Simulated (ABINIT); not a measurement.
**CsSnBr3 (Pm-3m): changed settings of a GW run in ABINIT**

What do changed inputs do to GW on CsSnBr3 (Pm-3m)?

Method: PBE and many-body steps on it, plane waves, in ABINIT 10.8.3.

## (1) The structure

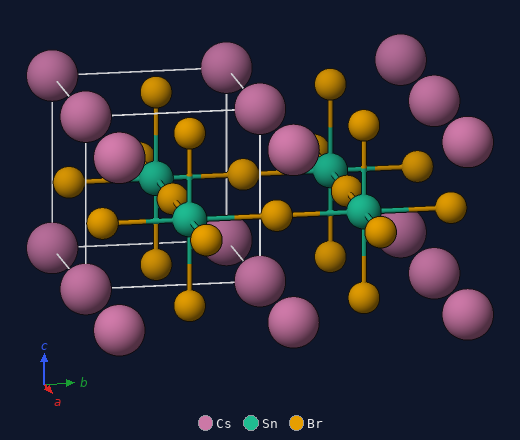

The cell as given, slightly off an axis (caesium pink, tin teal, bromine orange). 2×2×1 cells are drawn. Some periodic images of atoms are drawn too.

 The runs that relaxed it are not among those shown. Spin-orbit coupling is left out unless a step names it.

## (2) Screening, 2×2×2 mesh, 279 bands, screening to 136.1 eV

This step: ABINIT 10.8.3; RPA screening on PBE, plane waves, norm-conserving pseudopotentials.

The RPA dielectric matrix is built and inverted for each q.

Input file run.abi:

```
acell 3*1.0 Angstrom
rprim 
  5.784800000000 0.000000000000 0.000000000000
  0.000000000000 5.784800000000 0.000000000000
  0.000000000000 0.000000000000 5.784800000000
ntypat 3
znucl 55 50 35
natom 5
typat 1 2 3 3 3
xred 
  0.000000000000 0.000000000000 0.000000000000
  0.500000000000 0.500000000000 0.500000000000
  0.500000000000 0.000000000000 0.500000000000
  0.500000000000 0.500000000000 0.000000000000
  0.000000000000 0.500000000000 0.500000000000
pp_dirpath "pseudos"
pseudos "Cs.upf, Sn.upf, Br.upf"
ecut 32
ngkpt 2 2 2
nshiftk 1
shiftk 0 0 0
kptopt 1
chksymbreak 0
istwfk *1
occopt 1
irdwfk 1
optdriver 3
nband 279
ecuteps 5
inclvkb 2
awtr 1
symchi 1
indata_prefix "in"
outdata_prefix "out"
tmpdata_prefix "tmp"
```

Launch:

```console
> OMP_NUM_THREADS=1 mpirun -n 8 abinit run.abi > log
```

The log of the run:

```text
.Version 10.8.3 of ABINIT. v10.8.2 released Aug 2026.

 Symmetries : space group Pm -3 m (#221); Bravais cP (primitive cubic)
[... echo of the input left out ...]
== DATASET  1 ==================================================================
-   mpi_nproc: 8, omp_nthreads: 1 (-1 if OMP is not activated)

--- !DatasetInfo
iteration_state: {dtset: 1, }
dimensions: {natom: 5, nkpt: 4, mband: 279, nsppol: 1, nspinor: 1, nspden: 1, mpw: 11360, }
cutoff_energies: {ecut:  32.0, pawecutdg:  -1.0, }
electrons: {nelect:   4.40000000E+01, charge:   0.00000000E+00, occopt:   1.00000000E+00, tsmear:   1.00000000E-02, }

 SCREENING: Calculation of the susceptibility and dielectric matrices

 Based on a program developped by R.W. Godby, V. Olevano, G. Onida, and L. Reining.
 Incorporated in ABINIT by V. Olevano, G.-M. Rignanese, and M. Torrent.
.Using double precision arithmetic ; gwpc =  8

[... cell and pseudopotentials left out ...]
--------------------------------------------------------------------------------

 ==== K-mesh for the wavefunctions ====
 Number of points in the irreducible wedge :     4
[... list of points left out ...]
 Together with 48 symmetry operations and time-reversal symmetry
 yields     8 points in the full Brillouin Zone.

 ==== Q-mesh for the screening function ====
 Number of points in the irreducible wedge :     4
[... list of points left out ...]
 Together with 48 symmetry operations and time-reversal symmetry
 yields     8 points in the full Brillouin Zone.

 setmesh: FFT mesh size selected  =    40x   40x   40
          total number of points  =        64000

 vcoul_init : cutoff-mode = AUXILIARY_FUNCTION
 q-points for optical limit:   1
     1)      0.000010    0.000020    0.000030

- screening: taking advantage of time-reversal symmetry
- Maximum band index for partially occupied states nbvw = 22
- Remaining bands to be divided among processors   nbcw = 257
- Number of bands treated by each node ~32

 Number of electrons calculated from density =   44.0000; Expected =   44.0000
 average of density, n =  0.033681
 r_s =    1.9209
 omega_plasma =   17.7032 [eV]

 calculating chi0 at frequencies [eV] :
  1    0.000000E+00    0.000000E+00
  2    0.000000E+00    1.770317E+01

--------------------------------------------------------------------------------
  q-point number  1        q = ( 0.000000, 0.000000, 0.000000) [r.l.u.]
--------------------------------------------------------------------------------
[... chi0 elements left out ...]
 For q-point:  0.000010 0.000020 0.000030
  dielectric constant = 293.7538
  dielectric constant without local fields = 391.3883

  Average fulfillment of the sum rule on Im[epsilon] for q-point    1 :     86.82  [%]
[... wings left out ...]
  q-point number  2        q = ( 0.500000, 0.000000, 0.000000) [r.l.u.]
--------------------------------------------------------------------------------
[... chi0 elements left out ...]
  Average fulfillment of the sum rule on Im[epsilon] for q-point    2 :     92.81  [%]

 [... 2 further q-points ...]
```

Run time: 63 s. Hardware: 8 MPI ranks of Arm Neoverse V1, shared host; peak memory 3.7 GiB.

This step gave:

- ε∞ with local fields, on this mesh, along the program's q direction: 293.8
- the same without local fields: 391.4
- plasma frequency: 17.70 eV
- plane waves in the screening matrix: 739

Local fields lower ε∞ by 25 %. The value itself is an artefact of the mesh, where one narrow direct gap carries too much weight.

## (3) Base

The self-energy is evaluated for the states that the input lists, and the levels follow from it, in one-shot runs by the linearised quasiparticle equation.

This step: G0W0 on PBE, plane waves, norm-conserving pseudopotentials.

run.abi, as its differences from that of step 2:

```diff
@@ -26,8 +26,17 @@
 irdwfk 1
-optdriver 3
+optdriver 4
 nband 279
+gwcalctyp 0
+ecutsigx 32
+symsigma 1
+nkptgw 2
+kptgw 
+  0.5000000000 0.5000000000 0.5000000000
+  0.0000000000 0.0000000000 0.0000000000
+bdgw 
+  19 25
+  20 25
 ecuteps 5
-inclvkb 2
-awtr 1
-symchi 1
+irdscr 1
+ppmodel 1
 indata_prefix "in"
```

The log of the run:

```text
.Version 10.8.3 of ABINIT. v10.8.2 released Aug 2026.

 Symmetries : space group Pm -3 m (#221); Bravais cP (primitive cubic)
[... echo of the input left out ...]
== DATASET  1 ==================================================================
-   mpi_nproc: 8, omp_nthreads: 1 (-1 if OMP is not activated)

--- !DatasetInfo
iteration_state: {dtset: 1, }
dimensions: {natom: 5, nkpt: 4, mband: 279, nsppol: 1, nspinor: 1, nspden: 1, mpw: 11360, }
cutoff_energies: {ecut:  32.0, pawecutdg:  -1.0, }
electrons: {nelect:   4.40000000E+01, charge:   0.00000000E+00, occopt:   1.00000000E+00, tsmear:   1.00000000E-02, }

 SIGMA: Calculation of the GW corrections

 Based on a program developped by R.W. Godby, V. Olevano, G. Onida, and L. Reining.
 Incorporated in ABINIT by V. Olevano, G.-M. Rignanese, and M. Torrent.
.Using double precision arithmetic ; gwpc =  8

[... cell and pseudopotentials left out ...]
--------------------------------------------------------------------------------

 ==== K-mesh for the wavefunctions ====
 Number of points in the irreducible wedge :     4
[... list of points left out ...]
 Together with 48 symmetry operations and time-reversal symmetry
 yields     8 points in the full Brillouin Zone.

 ==== Q-mesh for screening function ====
 Number of points in the irreducible wedge :     4
[... list of points left out ...]
 Together with 48 symmetry operations and time-reversal symmetry
 yields     8 points in the full Brillouin Zone.

 vcoul_init : cutoff-mode = AUXILIARY_FUNCTION
 q-points for optical limit:   1
     1)      0.000010    0.000020    0.000030
 setmesh: FFT mesh size selected  =    60x   60x   60
          total number of points  =       216000

 Number of electrons calculated from density =   44.0000; Expected =   44.0000
 average of density, n =  0.033681
 r_s =    1.9209
 omega_plasma =   17.7032 [eV]

 === KS Band Gaps ===
  >>>> For spin  1
   Minimum direct gap =   0.3544 [eV], located at k-point      :   0.5000  0.5000  0.5000
   Fundamental gap    =   0.3544 [eV], Top of valence bands at :   0.5000  0.5000  0.5000
                                       Bottom of conduction at :   0.5000  0.5000  0.5000
 SIGMA fundamental parameters:
 PLASMON POLE MODEL  1
 number of plane-waves for SigmaX                11123
 number of plane-waves for SigmaC and W            739
 number of plane-waves for wavefunctions         11123
 number of bands                                   279
 number of independent spin polarizations            1
 number of spinorial components                      1
 number of k-points in IBZ                           4
 number of q-points in IBZ                           4
 number of symmetry operations                      48
 number of k-points in BZ                            8
 number of q-points in BZ                            8
 number of frequencies for dSigma/dE                 9
 frequency step for dSigma/dE [eV]                0.25
 number of omega for Sigma on real axis              0
 max omega for Sigma on real axis  [eV]           0.00
 zcut for avoiding poles [eV]                     0.10

 EPSILON^-1 parameters (SCR file):
 dimension of the eps^-1 matrix on file            739
 dimension of the eps^-1 matrix used               739
 number of plane-waves for wavefunctions         11123
 number of bands                                   279
 number of q-points in IBZ                           4
 number of frequencies                               2
 number of real frequencies                          1
 number of imag frequencies                          1

 matrix elements of self-energy operator (all in [eV])

 Perturbative Calculation

--- !SelfEnergy_ee
iteration_state: {dtset: 1, }
kpoint     : [   0.500,    0.500,    0.500, ]
spin       : 1
KS_gap     :    0.354
QP_gap     :    0.901
Delta_QP_KS:    0.546
data: !SigmaeeData |
     Band     E0 <VxcDFT>   SigX SigC(E0)      Z dSigC/dE  Sig(E)    E-E0       E
       19   0.445 -12.911 -16.414   2.706   0.768  -0.303 -13.523  -0.612  -0.167
       20   0.445 -12.911 -16.414   2.706   0.768  -0.303 -13.523  -0.612  -0.167
       21   0.445 -12.911 -16.414   2.706   0.768  -0.303 -13.523  -0.612  -0.167
       22   3.142 -13.814 -15.479   1.128   0.780  -0.281 -14.233  -0.420   2.723
       23   3.497  -9.837  -6.459  -3.218   0.795  -0.259  -9.710   0.127   3.623
       24   3.497  -9.837  -6.459  -3.218   0.795  -0.259  -9.710   0.127   3.623
[...]
--- !SelfEnergy_ee
iteration_state: {dtset: 1, }
kpoint     : [   0.000,    0.000,    0.000, ]
spin       : 1
KS_gap     :    5.162
QP_gap     :    5.807
Delta_QP_KS:    0.645
data: !SigmaeeData |
     Band     E0 <VxcDFT>   SigX SigC(E0)      Z dSigC/dE  Sig(E)    E-E0       E
[...]
23   5.230  -6.203  -2.626  -3.544   0.827  -0.208  -6.175   0.028   5.258
       24   6.219  -6.461  -2.803  -3.470   0.827  -0.209  -6.306   0.155   6.375
       25   6.219  -6.461  -2.803  -3.470   0.827  -0.209  -6.306   0.155   6.375

== END DATASET(S) ==============================================================
================================================================================

 -outvars: echo values of variables after computation  --------
           etotal      0.0000000000E+00
            nband         279
             nkpt           4
          spgroup         221
 [... the other variables as echoed above ...]

 Calculation completed.
```

The job ended after 51 s (8 MPI ranks; peak memory 3.7 GiB).

This step gave:

```
G0W0 gap on the points computed              : 0.9000 eV
starting gap on the mesh                     : 0.3543 eV
k of the valence top                         : 0.5, 0.5, 0.5
k of the conduction bottom                   : 0.5, 0.5, 0.5
Z at the valence top                         : 0.78
Z at the conduction bottom                   : 0.795
least direct G0W0 gap on the computed points : 0.9000 eV
```

The gap on the mesh goes from 0.35 eV to 0.90 eV, a correction of +0.55 eV.

## (4) Broadening of the poles

run.abi, as its differences from that of step 3:

```diff
@@ -41,2 +41,3 @@
 ppmodel 1
+zcut 1.0 eV
 indata_prefix "in"
```

The log of the run:

```text
.Version 10.8.3 of ABINIT. v10.8.2 released Aug 2026.

 Symmetries : space group Pm -3 m (#221); Bravais cP (primitive cubic)
[... echo of the input left out ...]
== DATASET  1 ==================================================================
-   mpi_nproc: 8, omp_nthreads: 1 (-1 if OMP is not activated)

--- !DatasetInfo
iteration_state: {dtset: 1, }
dimensions: {natom: 5, nkpt: 4, mband: 279, nsppol: 1, nspinor: 1, nspden: 1, mpw: 11360, }
cutoff_energies: {ecut:  32.0, pawecutdg:  -1.0, }
electrons: {nelect:   4.40000000E+01, charge:   0.00000000E+00, occopt:   1.00000000E+00, tsmear:   1.00000000E-02, }

 SIGMA: Calculation of the GW corrections

 Based on a program developped by R.W. Godby, V. Olevano, G. Onida, and L. Reining.
 Incorporated in ABINIT by V. Olevano, G.-M. Rignanese, and M. Torrent.
.Using double precision arithmetic ; gwpc =  8

[... cell and pseudopotentials left out ...]
--------------------------------------------------------------------------------

 ==== K-mesh for the wavefunctions ====
 Number of points in the irreducible wedge :     4
[... list of points left out ...]
 Together with 48 symmetry operations and time-reversal symmetry
 yields     8 points in the full Brillouin Zone.

 ==== Q-mesh for screening function ====
 Number of points in the irreducible wedge :     4
[... list of points left out ...]
 Together with 48 symmetry operations and time-reversal symmetry
 yields     8 points in the full Brillouin Zone.

 vcoul_init : cutoff-mode = AUXILIARY_FUNCTION
 q-points for optical limit:   1
     1)      0.000010    0.000020    0.000030
 setmesh: FFT mesh size selected  =    60x   60x   60
          total number of points  =       216000

 Number of electrons calculated from density =   44.0000; Expected =   44.0000
[...]
number of omega for Sigma on real axis              0
 max omega for Sigma on real axis  [eV]           0.00
 zcut for avoiding poles [eV]                     1.00

 EPSILON^-1 parameters (SCR file):
 dimension of the eps^-1 matrix on file            739
 dimension of the eps^-1 matrix used               739
 number of plane-waves for wavefunctions         11123
 number of bands                                   279
 number of q-points in IBZ                           4
 number of frequencies                               2
 number of real frequencies                          1
 number of imag frequencies                          1

 matrix elements of self-energy operator (all in [eV])

 Perturbative Calculation

--- !SelfEnergy_ee
iteration_state: {dtset: 1, }
kpoint     : [   0.500,    0.500,    0.500, ]
spin       : 1
KS_gap     :    0.354
QP_gap     :    0.901
Delta_QP_KS:    0.546
data: !SigmaeeData |
     Band     E0 <VxcDFT>   SigX SigC(E0)      Z dSigC/dE  Sig(E)    E-E0       E
       19   0.445 -12.911 -16.414   2.706   0.768  -0.303 -13.523  -0.612  -0.167
       20   0.445 -12.911 -16.414   2.706   0.768  -0.303 -13.523  -0.612  -0.167
       21   0.445 -12.911 -16.414   2.706   0.768  -0.303 -13.523  -0.612  -0.167
[...]
--- !SelfEnergy_ee
iteration_state: {dtset: 1, }
kpoint     : [   0.000,    0.000,    0.000, ]
spin       : 1
KS_gap     :    5.162
QP_gap     :    5.807
Delta_QP_KS:    0.645
data: !SigmaeeData |
     Band     E0 <VxcDFT>   SigX SigC(E0)      Z dSigC/dE  Sig(E)    E-E0       E
[...]
24   6.219  -6.461  -2.803  -3.470   0.827  -0.209  -6.306   0.155   6.375
       25   6.219  -6.461  -2.803  -3.470   0.827  -0.209  -6.306   0.155   6.375

== END DATASET(S) ==============================================================
================================================================================

 -outvars: echo values of variables after computation  --------
           etotal      0.0000000000E+00
            nband         279
             nkpt           4
          spgroup         221
 [... the other variables as echoed above ...]

 Calculation completed.
```

Wall time 51 s (8 MPI ranks); peak memory 3.7 GiB; 6.8 min of CPU time.

Numbers from this step:

```
G0W0 gap on the points computed              : 0.9000 eV
starting gap on the mesh                     : 0.3543 eV
k of the valence top                         : 0.5, 0.5, 0.5
k of the conduction bottom                   : 0.5, 0.5, 0.5
Z at the valence top                         : 0.78
Z at the conduction bottom                   : 0.795
least direct G0W0 gap on the computed points : 0.9000 eV
```

Against G0W0 in ABINIT (2×2×2 mesh, 279 bands, screening to 136.1 eV, Godby-Needs plasmon pole), the gap moves by +0.000 eV.

## (5) No symmetry in the self-energy

run.abi, as its differences from that of step 4:

```diff
@@ -30,3 +30,3 @@
 ecutsigx 32
-symsigma 1
+symsigma 0
 nkptgw 2
@@ -41,3 +41,2 @@
 ppmodel 1
-zcut 1.0 eV
 indata_prefix "in"
```

The log of the run:

```text
.Version 10.8.3 of ABINIT. v10.8.2 released Aug 2026.

 Symmetries : space group Pm -3 m (#221); Bravais cP (primitive cubic)
[... echo of the input left out ...]
== DATASET  1 ==================================================================
-   mpi_nproc: 8, omp_nthreads: 1 (-1 if OMP is not activated)

--- !DatasetInfo
iteration_state: {dtset: 1, }
dimensions: {natom: 5, nkpt: 4, mband: 279, nsppol: 1, nspinor: 1, nspden: 1, mpw: 11360, }
cutoff_energies: {ecut:  32.0, pawecutdg:  -1.0, }
[...]
Band     E0 <VxcDFT>   SigX SigC(E0)      Z dSigC/dE  Sig(E)    E-E0       E
[...]
24   6.219  -6.461  -2.803  -3.470   0.827  -0.209  -6.306   0.155   6.375
       25   6.219  -6.461  -2.803  -3.470   0.827  -0.209  -6.306   0.155   6.375

== END DATASET(S) ==============================================================
================================================================================

 -outvars: echo values of variables after computation  --------
           etotal      0.0000000000E+00
            nband         279
             nkpt           4
          spgroup         221
 [... the other variables as echoed above ...]

 Calculation completed.
```

Elapsed: 97 s, on 8 MPI ranks; peak memory 3.7 GiB; 13 min of CPU time.

Numbers from this step:

| Quantity | Value |
| --- | --- |
| G0W0 gap on the points computed | 0.899 eV |
| starting gap on the mesh | 0.3543 eV |
| k of the valence top | 0.5, 0.5, 0.5 |
| k of the conduction bottom | 0.5, 0.5, 0.5 |
| least direct G0W0 gap on the computed points | 0.899 eV |

Against G0W0 in ABINIT (2×2×2 mesh, 279 bands, screening to 136.1 eV, Godby-Needs plasmon pole), the gap moves by −0.001 eV.

[end of part 1 of 3]

[Paths, hosts, dates, memory and timing lines, banners, echoed tables and standing remarks are left out of the program output.]

[Logs are printed without paths, hosts, clocks, repeated set-up lines and the standing remarks that a program may print on its own settings, such as how far it seeks lower states.]

[Runs of the session that timed out or met a known fault of the program may be left out.]

[Hosts, paths, dates, database ids (printed as entryN), source tags and the programs' standing remarks are cut or masked in the printed files.]

[G0W0 gaps are taken among the corrected bands and points alone; a level outside them can change the order at an edge.]

[Where the unnamed code stands beside ABINIT at settings called matched, ABINIT's density can come from a denser mesh and the files from another edition; pairs whose starting gaps differed by over 0.03 eV were left out, so agreement reads better than it is.]
